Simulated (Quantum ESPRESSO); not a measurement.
# SrCl₂: zone-centre modes as displacements

SrCl₂, cubic, space group Fm3̄m (No. 225), a = 6.799 Å. The arrows show how the atoms move in two of the vibrations at the zone centre; half a period later all arrows turn round. Modes computed with LDA in Quantum ESPRESSO (a plane-wave cutoff of 544 eV and 6 × 6 × 6 k-points), at the computed lattice constants.

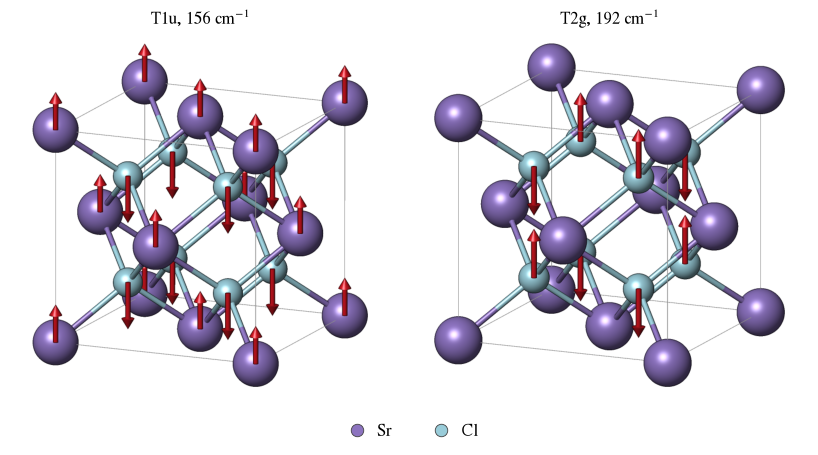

- The T1u mode at 156 cm⁻¹ is threefold, so the motion can also point elsewhere; in it Cl has 55 % of the kinetic energy. It absorbs infrared light.
- The T2g mode at 192 cm⁻¹ is threefold, so the motion can also point elsewhere; in it the Sr atom stays at rest and the Cl atoms move. It absorbs no infrared light.
- The electric field that a polar vibration sets up near the zone centre splits off a longitudinal mode at a higher frequency, which isn't drawn here.

Measured cost of this study's runs, whether or not they are used above (LDA, SrCl2, 3 atoms, k-mesh 6×6×6, cutoff 40 Ry), on shared hosts:

| program | run | q-mesh | hardware | wall time |
| --- | --- | --- | --- | --- |
| Quantum ESPRESSO's pw.x | SCF | – | 4 MPI ranks of Arm Neoverse V2 | 5.3 s |
| Quantum ESPRESSO's ph.x | phonons by linear response | 2×2×2 | 4 MPI ranks of Arm Neoverse V2 | 6.5 min |
| Quantum ESPRESSO's dynmat.x | zone-centre modes, IR and Raman | – | 1 thread of Arm Neoverse V2 | 0.45 s |

Each time is that of one step. Some steps read the files of earlier runs, which need not all be listed here.

[This study's Quantum ESPRESSO runs used version 7.5.]
